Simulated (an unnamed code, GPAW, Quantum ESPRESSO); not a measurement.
# Bands by layer and vacuum level of monolayer ZrBr, part 2 of 6

Aim: the bands that angle-resolved photoemission would see on monolayer ZrBr, and the vacuum level.

unnamed code, Quantum ESPRESSO 7.5 and GPAW 26.7.0; DFT, LDA, plane-wave PAW, default files, scalar-relativistic (the session's first sound run).

So far. Step 2 (The crystal that the slab is cut from): At the Fermi level the DOS is 3.56 states/eV a cell, and on the broadened curves Zr 4d holds 89 % of the total there.

### 4. Layer-resolved bands, DOS and potential

The main run: bands along the zone's path, the projected DOS and the planar potential.

input.yaml reads:

```yaml
crystal:
  lattice:
    - [3.4543871541, 0.0, 0.0]
    - [-1.727193577, 2.9915870299, 0.0]
    - [0.0, 0.0, 21.341300547]
  atoms:
    - { symbol: Br, position: [0.3333333333, 0.6666666667, 0.6436543546] }
    - { symbol: Zr, position: [0.6666666667, 0.3333333333, 0.5563146162] }
    - { symbol: Zr, position: [0.3333333333, 0.6666666667, 0.4436853838] }
    - { symbol: Br, position: [0.6666666667, 0.3333333333, 0.3563456454] }
kpoints:
  mp_grid: { grid: [12, 12, 1] }
scf:
  occupations: { method: fermi_dirac, width: 0.05 }
  n_extra_bands: 8
hamiltonian:
  xc: lda
  pseudopotentials: { kind: paw }
output:
  forces: true
  write_potential: true
  volumetric_format: []
  efg: { contact_densities: true }
  dos:
    projected: true
    de: 0.05
    e_range: [-30, 12]
    method: { smearing: { sigma: 0.15, scheme: gaussian } }
  eigenstates:
    kpoints:
      - [0.33333333, 0.33333333, 0.0]
      - [0.31666667, 0.31666667, 0.0]
      - [0.3, 0.3, 0.0]
      - [0.28333333, 0.28333333, 0.0]
      - [0.26666667, 0.26666667, 0.0]
      - [0.25, 0.25, 0.0]
      # [... 40 more points ...]
      - [0.36666667, 0.26666667, 0.0]
      - [0.35, 0.3, 0.0]
    e_range: [-8.0, 4.0]
    unfold:
      supercell_matrix: [[1, 0, 0], [0, 1, 0], [0, 0, 1]]
      layers: { axis: 3, edges: [0.168915, 0.428975, 0.571025, 0.57263, 0.831084] }
```

Command:

```console
$ dft run input.yaml --threads 8 --pin off --max-ram 14336MiB --backend cpu --events-out ev --progress --plain --runs-dir out
```

Numbers of over 12 decimals in the logs are rounded to 6 here.

Log:

```text
[...]
Crystal: 4 atoms, lattice volume = 220.543 Å³
Basis set: ecut = 420 eV, 4271 PW (Γ)
Bands: 27, of which v1, the nominal top of the filled ones, is band 19 counted from 1 (18 counted from 0)
Symmetry: 12 space group operations
[...]
k-points: 19 of 144
[...]
SCF iter   1: F=—  HF=-13546.527438 eV  |F-HF|=—  |Δ(HF+E_count)|=         —  Δρ=4.21e-3  dr2=1.62e-1  ethr=1.77e-3  ⟨swp⟩=7.1  Hψ=2826  notcnv=0  defer=6
[...]
SCF iter   7: F=-13546.507852 eV  HF=-13546.507852 eV  |F-HF|=5.62e-8  |Δ(HF+E_count)|=   9.49e-7  Δρ=5.00e-6  dr2=4.58e-8  ethr=2.63e-10  ⟨swp⟩=17.9  Hψ=4557  notcnv=0
SCF 1 converged in 7 iterations: F = -13546.507852 eV  dr2 = 4.58e-8
[...]
SCF converged after 7 iterations
Free energy (F): -13546.507852 eV
[...]
Internal energy: -13546.486826 eV  (E = F + TS)
E sigma→0 (E₀):  -13546.497339 eV
Entropy (-TS):   -0.021026 eV (-5.257 meV/atom)
Fermi energy:    2.030003 eV
[...]
--- Forces (eV/Å), atoms counted from 1 ---
  atom   1  Br     0.00000000     0.00000000     0.09831688
  atom   2  Zr    -0.00000000     0.00000000     0.06153073
  atom   3  Zr     0.00000000    -0.00000000    -0.06153073
  atom   4  Br     0.00000000    -0.00000000    -0.09831688
  max |Σ_I F_I| component: 1.85e-17 eV/Å
[...]
atom   1  Br V_zz =    +2.330931   η = 0.0000   by run symmetry: allowed
            electrostatic potential = -4901.961243 V   contact ρ = 291865.873255 e/Å³
  atom   2  Zr V_zz =    -5.449862   η = 0.0000   by run symmetry: allowed
            electrostatic potential = -5915.538602 V   contact ρ = 488378.137289 e/Å³
  atom   3  Zr V_zz =    -5.449862   η = 0.0000   by run symmetry: allowed
            electrostatic potential = -5915.538602 V   contact ρ = 488378.137289 e/Å³
  atom   4  Br V_zz =    +2.330931   η = 0.0000   by run symmetry: allowed
            electrostatic potential = -4901.961243 V   contact ρ = 291865.873255 e/Å³
--- Band table (eV; the first three rows and the last of 19) ---
  k-point 0: bands = [... 15 lower, -0.9923, -0.0664, 0.5774, 2.5136, 2.5136, 2.9266, 3.0428, 3.0428, ... 4 higher]
  k-point 1: bands = [... 15 lower, -1.0539, 0.0723, 0.6500, 2.3604, 2.5450, 2.6059, 3.1613, 3.2725, ... 4 higher]
  k-point 2: bands = [... 15 lower, -1.2233, 0.1724, 0.8308, 2.0335, 2.1957, 2.6920, 3.4921, 3.5013, ... 4 higher]
  k-point 18: bands = [... 15 lower, -2.7360, 0.6474, 1.3437, 1.3437, 2.9382, 3.0233, 5.1227, 5.1227, ... 4 higher]
```

The job ended after 5.3 s (8 threads of Arm Neoverse N1, shared host; peak memory 0.73 GiB).

This step gave:

| Property | Result |
| --- | --- |
| free energy | -13546.5079 eV |
| energy at zero smearing | -13546.4973 eV |
| share of occupied states in no projected shell | 0.0075 of the occupied states in the window |
| DOS at the Fermi level | 2.401 states/eV/cell |

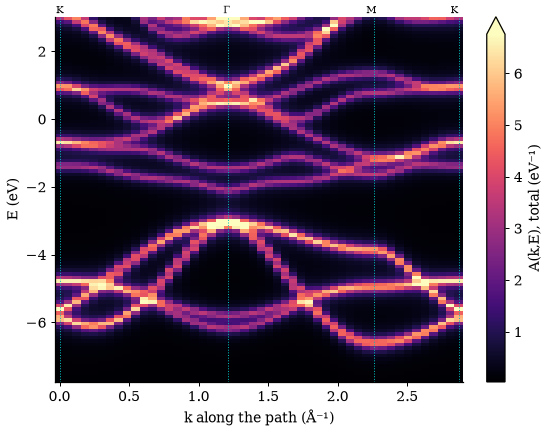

A(k,E), total over k along the path and E. Zero: Fermi level.

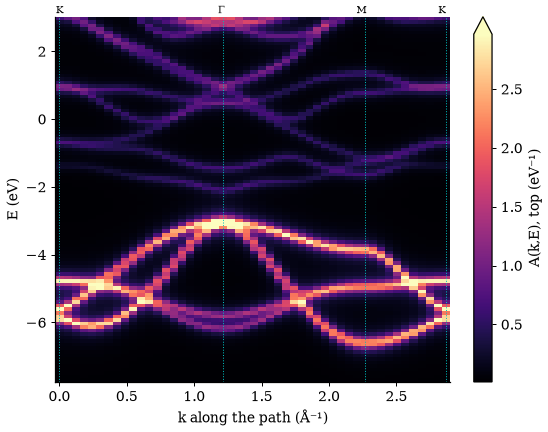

A(k,E), top over k along the path and E. Zero: Fermi level.

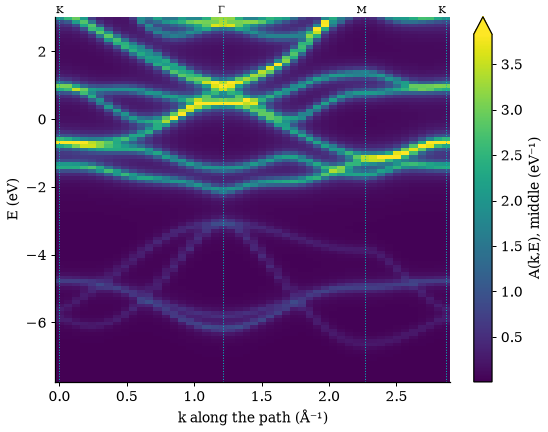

A(k,E), middle over k along the path and E. Zero: Fermi level.

Peaks of A(k,E) at the labelled points: for each region the eleven nearest the zero at most, each over 6 % of that point's highest, and the highest may be left out; weight and spread sum the levels within three half widths or 0.3 eV, so near peaks share levels. Peaks of the spectral function, the first 40 of 63 rows:

```tsv
point	weight on	E (eV)	A (1/eV)	weight near the peak	rms spread of levels (eV)
K	total	-5.88	6.367	4	0.146
K	total	-5.6	7.185	3	0.118
K	total	-4.76	6.494	2	0
K	total	-1.38	3.342	1	0
K	total	-0.68	6.447	2	0
K	total	0.96	5.439	2	0.043
K	top	-5.88	3.02	1.905	0.146
K	top	-5.6	3.428	1.434	0.118
K	top	-4.76	2.887	0.889	0
K	top	-1.38	0.267	0.076	0
K	top	-0.68	0.714	0.22	0
K	top	0.94	1.134	0.414	0.042
K	middle	-5.88	0.317	0.183	0.148
K	middle	-5.6	0.318	0.128	0.119
K	middle	-4.76	0.683	0.211	0
K	middle	-1.38	2.761	0.833	0
K	middle	-0.68	4.947	1.537	0
K	middle	0.96	3.1	1.132	0.042
Γ	total	-6.18	3.393	1	0
Γ	total	-5.78	3.381	1	0
Γ	total	-3.06	10.76	4	0.044
Γ	total	-2.1	3.418	1	0
Γ	total	-1.46	3.334	1	0
Γ	total	0.48	6.795	2	0
Γ	total	1	8.085	3	0.055
Γ	total	2.8	7.556	4	0.108
Γ	top	-6.18	1.232	0.36	0
Γ	top	-5.78	1.399	0.417	0
Γ	top	-3.06	4.915	1.832	0.044
Γ	top	-2.1	0.654	0.18	0
Γ	top	-1.46	0.659	0.194	0
Γ	top	0.48	1.026	0.297	0
Γ	top	1	1.284	0.502	0.057
Γ	top	2.8	1.681	0.97	0.107
Γ	middle	-6.18	0.899	0.271	0
Γ	middle	-5.8	0.552	0.155	0
Γ	middle	-3.08	0.914	0.322	0.043
Γ	middle	-2.1	2.099	0.638	0
Γ	middle	-1.46	1.987	0.603	0
Γ	middle	0.48	4.621	1.369	0
```

The DOS has structure finer than the step of the table below, so its rows give means over 2.5 eV, whole bins alone (the curve runs from -29.3 to 2.67 eV). Peaks (eV: height): total -26.93: 22.9, -16.32: 7.42, -4.92: 8.21, 0.88: 4.86; Br 4p -6.12: 3.28, -4.92: 6.53, -3.92: 2.96; Zr 4d -4.92: 1.13, -1.02: 3.72, 0.07: 2.34, 0.88: 4.12; Zr 5s -16.82: 0.327, -5.12: 0.296, -1.73: 1.03; Zr 5p* -4.92: 0.118, -1.43: 0.175, 0.78: 0.248, 2.58: 0.383.

* holds the states left over by the projection beside any projected weight of its own. The DOS by E, zero at the Fermi level; means over each step; values in states/eV/cell:

```tsv
E (eV)	total	Br 4p	Zr 4d	Zr 5s	Zr 5p*	Br 4s	Zr 4p
-27.5	4.80	0.0234	0.0253	0.0193	0	0.00886	4.72
-25.0	0	0	0	0	0	0	0
-22.5	0	0	0	0	0	0	0
-20.0	0	0	0	0	0	0	0
-17.5	1.29	0.00817	0.0698	0.0827	0.0130	1.11	0
-15.0	0.312	9.6e-4	0.0229	0.00414	0.00247	0.281	0
-12.5	0	0	0	0	0	0	0
-10.0	0	0	0	0	0	0	0
-7.5	0.413	0.340	0.0461	0.0215	0.00504	0.00121	0
-5.0	3.75	3.01	0.471	0.172	0.0486	0.0544	0
-2.5	1.64	0.689	0.683	0.212	0.0491	0.00695	0
0.0	2.97	0.208	2.54	0.0965	0.117	0.00998	0
```

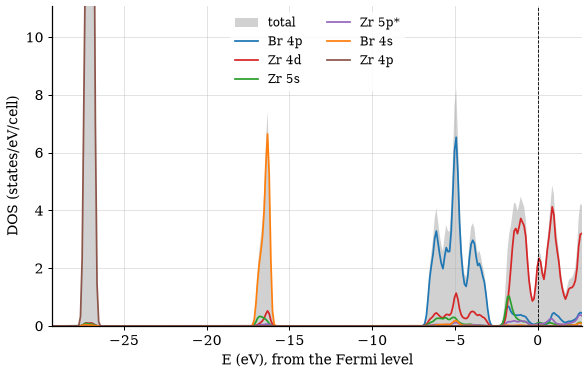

DOS against E. The peaks of deep states run off the scale.

Simulated valence spectra by photon energy, shown to 13 eV, since a deeper line would dwarf them at some energies; the 100 % can be that line's tail at the edge; this run's widths, added to any smearing of the DOS itself: Gaussian 0.1 eV, Lorentzian 0.1 eV plus 0.05 an eV of depth. Intensity against binding energy, zero at the Fermi level; values in % of the maximum within 13 eV:

```tsv
binding energy (eV)	21.2 eV	60 eV	1486.7 eV	5414.7 eV
-1	1.07	1.50	1.06	0.974
0	20.4	27.4	12.6	6.30
1	75.8	99.5	47.5	24.8
2	16.3	21.6	15.6	16.4
3	19.1	16.1	18.3	17.2
4	57.8	47.3	55.8	53.3
5	98.0	83.9	98.1	98.3
6	54.5	46.1	55.0	55.2
7	8.83	7.93	9.27	9.45
8	2.05	2.50	2.69	3.06
9	0.997	1.77	1.77	2.25
10	0.604	1.65	1.54	2.18
11	0.410	1.78	1.59	2.46
12	-	2.18	1.86	3.12
```

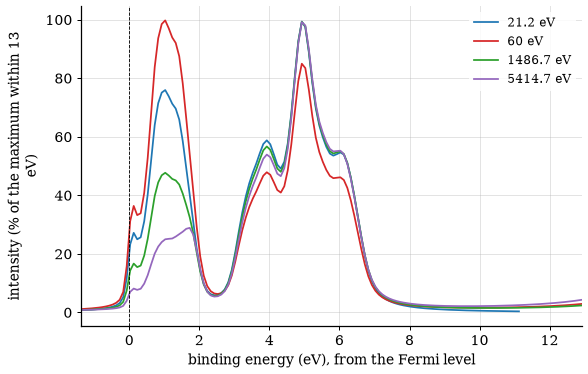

Intensity against binding energy.

Maxima picked by a test of local sharpness, so broad peaks and shoulders can be missing; peaks within 0.45 eV of a curve's cut are left out. Valence peaks, by row:

```tsv
photon energy (eV)	binding energy (eV)	height (% of the maximum within 13 eV)	main shell	its share (%)
21.2	6.05	54.72	Br 4p	87.24
21.2	4.95	100	Br 4p	85.48
21.2	3.9	58.81	Br 4p	84.76
21.2	1	76.17	Zr 4d	89.47
21.2	0.1	27.56	Zr 4d	93.12
60	27.05	275.2	Zr 4p	99.32
60	16.4	97.3	Br 4s	93.24
60	4.95	85.56	Br 4p	68.82
60	3.95	47.94	Br 4p	71.59
60	1	100	Zr 4d	91.28
60	0.1	36.91	Zr 4d	93.15
1487	27.05	270.3	Zr 4p	99.49
1487	16.4	70.71	Br 4s	94.38
1487	6	55.07	Br 4p	87.81
1487	4.95	100	Br 4p	86.76
1487	3.95	56.74	Br 4p	89.14
1487	1	47.75	Zr 4d	78.13
1487	0.1	16.9	Zr 4d	83.14
5415	27.05	334.5	Zr 4p	99.43
5415	16.4	157.1	Br 4s	97.38
5415	4.95	100	Br 4p	85.57
5415	3.95	54	Br 4p	92.37
5415	1.7	29.07	Br 4p	38.98
5415	0.1	8.236	Zr 4d	53.78
```

The planar mean, electrostatic potential oscillates, so the rows of the table below give means over windows of 2 Å about each position, cut where the curve ends. Its maxima inside the range that stand out by 2 % of the span (Å: eV): 8.4: -3.75, 10.7: -0.0915, 12.9: -3.75. Its minima: 7.6: -12.9, 9.5: -15.5, 11.9: -15.5, 13.8: -12.9.

From the Fermi level. Table of planar mean, electrostatic potential by z; means over each step:

```tsv
z (Å)	planar mean, electrostatic potential (eV)
0	4.29
2	4.29
4	4.28
6	2.99
8	-8.45
10	-7.74
12	-9.45
14	-6.18
16	4.13
18	4.29
20	4.29
```

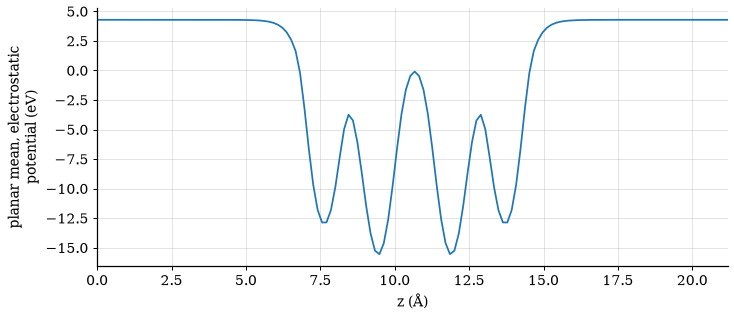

Planar mean, electrostatic potential, plotted against z.

The intensity has structure finer than the step of the table below, so its rows give means over 2.5 eV, whole bins alone (the curve runs from -29.3 to 1.38 eV). Peaks (eV: height): Br K-beta valence -4.92: 100.0; Br K-beta valence, E along x -4.53: 92.7; Br K-beta valence, E along y -4.53: 92.7; Br K-beta valence, E along z -5.12: 119; Br L3-N1 -16.43: 99.9.

Shapes are the site's partial DOS without matrix elements, which overweights lines from ligand s bands. Table of intensity by emission energy less the core level's binding energy, zero at the Fermi level; means over each step; values in % of the unpolarised maximum:

```tsv
emission energy less the core level's binding energy (eV)	Br K-beta valence	Br K-beta valence, E along x	Br K-beta valence, E along y	Br K-beta valence, E along z	Br L3-N1	Zr L-beta2
-27.5	1.02	0.950	0.950	1.17	1.29	1.04
-25.0	0.963	0.926	0.926	1.04	1.63	0.704
-22.5	0.986	0.977	0.977	1.00	3.01	0.570
-20.0	1.28	1.29	1.29	1.27	9.15	0.945
-17.5	1.92	1.97	1.97	1.82	59.5	3.19
-15.0	2.85	2.89	2.89	2.77	45.3	3.03
-12.5	4.87	4.89	4.89	4.83	7.17	1.70
-10.0	11.2	11.4	11.4	10.9	2.71	2.69
-7.5	41.4	42.0	42.0	40.3	2.17	9.37
-5.0	92.3	87.5	87.5	102	4.30	27.7
-2.5	50.5	54.5	54.5	42.4	1.70	53.1
0.0	16.9	16.7	16.7	17.3	1.05	61.2
```

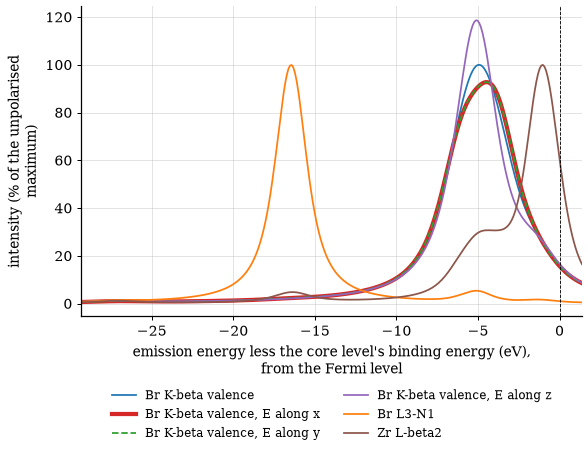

Intensity, plotted against emission energy less the core level's binding energy.

Sums over each group's atoms; left-over states aren't shared out by site. Site centres, by row:

```tsv
group	element	shell	occupied states	centre of occupied part (eV)	centre up to the window's top (eV)
layer 1	Br	4s	1.841	-15.96	-15.69
layer 1	Br	4p	5.22	-4.848	-4.495
layer 2	Zr	5s	0.7077	-6.087	-5.33
layer 2	Zr	4p	5.902	-27.06	-27.06
layer 2	Zr	4d	3.121	-2.784	-0.787
layer 3	Zr	5s	0.7077	-6.087	-5.33
layer 3	Zr	4p	5.902	-27.06	-27.06
layer 3	Zr	4d	3.121	-2.784	-0.787
other layers	Br	4s	1.841	-15.96	-15.69
other layers	Br	4p	5.22	-4.848	-4.495
```

Shapes are the site's partial DOS without matrix elements, which overweights lines from ligand s bands. Emission peaks, by row:

```tsv
line	energy (eV)	height (%)
Br K-beta valence	-4.95	100
Br K-beta valence, E along x	-4.5	92.74
Br K-beta valence, E along y	-4.5	92.74
Br K-beta valence, E along z	-5.1	118.7
Br L3-N1	-16.45	100
Zr L-beta2	-1.05	100
```

The broadened DOS, unweighted empty DOS by E, zero at the Fermi level; read off at these points:

```tsv
E (eV)	broadened DOS, unweighted empty DOS (states/eV/cell)
-0.93	2.8e-5
-0.62	0.00524
-0.23	0.374
-0.03	1.09
0.07	1.50
0.38	2.36
0.78	3.74
0.88	3.88
1.07	3.52
1.38	2.22
1.77	1.48
2.08	1.85
```

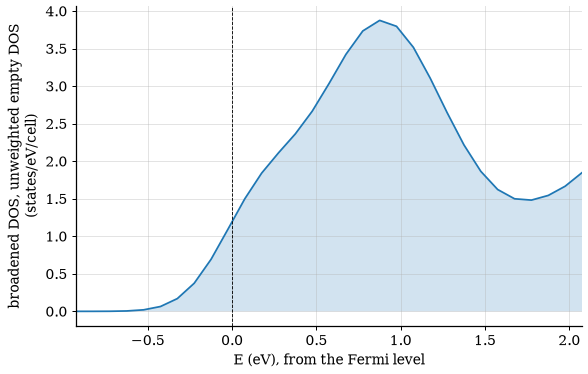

Broadened DOS, unweighted empty DOS, plotted against E.

Recipe: projected DOS times atomic cross section and asymmetry factor (linear light, 30° from the polarisation), occupied states only, Fermi edge at 300 K, a Lorentzian width of 0.1 eV growing by 0.05 eV per eV of binding energy, and a resolution of 0.1 eV. Each atom is damped by exp[−depth/(λ cos θ)], θ = 45° from the normal, λ from the universal curve. Curves are cut 10 eV under the photon energy, above any shell that the free atom's threshold puts out of reach, or at the lower edge of the window: 11.2 eV at 21.2 eV, 29.4 eV at 60 eV, 29.4 eV at 1486.7 eV and 29.4 eV at 5414.7 eV. A star in tables and legends marks shells that hold the states left over by the projection (0.8 % of the filled ones), a stand-in for orbitals that the files don't project on. Matrix elements of the solid and inelastic losses aren't modelled, nor non-dipole terms, which matter above 3 keV.

Share of each shell in the spectrum's area (%), by photon energy:

```tsv
shell	21.2 eV	60 eV	1486.7 eV	5414.7 eV
Br 4s	0.0	14.8	11.8	21.6
Br 4p	62.8	13.1	21.0	16.5
Zr 5s	0.1	1.2	0.8	1.6
Zr 4p	0.0	55.3	59.3	58.5
Zr 4d	37.0	15.6	6.9	1.7
```

Cross sections used, in Mb an electron:

```tsv
shell	21.2 eV	60 eV	1486.7 eV	5414.7 eV
Br 4s	-	0.093	0.0013	9.5e-5
Br 4p	3.2	0.057	8.7e-4	3.2e-5
Zr 5s	0.033	0.028	2.2e-4	1.8e-5
Zr 4p	-	0.21	0.0024	1.1e-4
Zr 4d	5.5	0.081	5.6e-4	6.9e-6
```

Regions along c: top from 12.2 to 17.7 Å, middle from 9.2 to 12.2 Å.

States with weight above 0.08 nearest the zero at K of the zone, within the window kept, -6.7 to 3.0 eV (levels that the program groups as degenerate share a row):

```tsv
E (eV)	weight, total	weight, top	weight, middle
-5.92	1.00	0.47	0.06
-5.85	1.00	0.48	0.04
-5.59	2.00	0.96	0.08
-4.77	2.00	0.89	0.21
-1.38	1.00	0.08	0.83
-0.69	2.00	0.22	1.54
0.91	1.00	0.23	0.52
0.99	1.00	0.18	0.62
```

States with weight above 0.08 nearest the zero at Γ of the zone, within the window kept, -6.7 to 3.0 eV (levels that the program groups as degenerate share a row):

```tsv
E (eV)	weight, total	weight, top	weight, middle
-6.18	1.00	0.36	0.27
-5.79	1.00	0.42	0.15
-3.11	2.00	0.90	0.20
-3.02	2.00	0.93	0.13
-2.10	1.00	0.18	0.64
-1.45	1.00	0.19	0.60
0.48	2.00	0.30	1.37
0.90	1.00	0.21	0.57
1.01	2.00	0.29	1.39
2.80	2.00	0.43	1.11
```

States with weight above 0.08 nearest the zero at M of the zone, within the window kept, -6.7 to 3.0 eV (levels that the program groups as degenerate share a row):

```tsv
E (eV)	weight, total	weight, top	weight, middle
-6.55	1.00	0.48	0.04
-5.00	1.00	0.42	0.15
-4.89	1.00	0.44	0.12
-3.90	1.00	0.47	0.06
-3.82	1.00	0.48	0.04
-1.64	1.00	0.18	0.63
-1.24	1.00	0.17	0.65
-1.11	1.00	0.09	0.81
0.77	1.00	0.19	0.62
1.35	1.00	0.18	0.62
```

The largest force component on a free atom is 0.098 eV/Å. The relaxation held a dispersion term that this run leaves out, so the two needn't agree; the term doesn't enter the levels. At the Fermi level the DOS is 2.40 states/eV a cell, and on the broadened curves Zr 4d holds 89 % of the total there.

[end of part 2 of 6]

[Logs are printed without paths, hosts, clocks, repeated set-up lines and the standing remarks that a program may print on its own settings, such as how far it seeks lower states.]

[Hosts, paths, dates, database ids (printed as entryN), source tags and the programs' standing remarks are cut or masked in the printed files.]

[Maps of the electrostatic potential energy from the unnamed code leave out the sawtooth potential of an applied field or a dipole correction, so their vacuum need not be flat; work functions include it.]
